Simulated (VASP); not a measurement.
# Ho seen along its three axes

Ho (space group P6₃/mmc, No. 194), with a = 3.531 Å and c = 5.481 Å. Cell and atoms were relaxed with PBEsol in VASP.

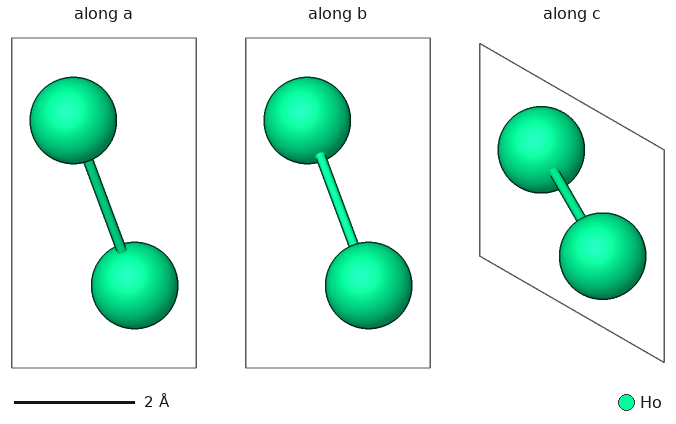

Down c the outline of the cell is a rhombus with angles of 60° and 120°, 3.53 Å on a side. The other two views show the cell's height c = 5.48 Å.

Measured cost: 2 min on 4 MPI ranks of Intel Xeon 6975P-C (Granite Rapids), shared host (VASP, cell relaxation, PBEsol, spin-polarised, Ho, 2 atoms, k-mesh 15×15×8, cutoff 450 eV).
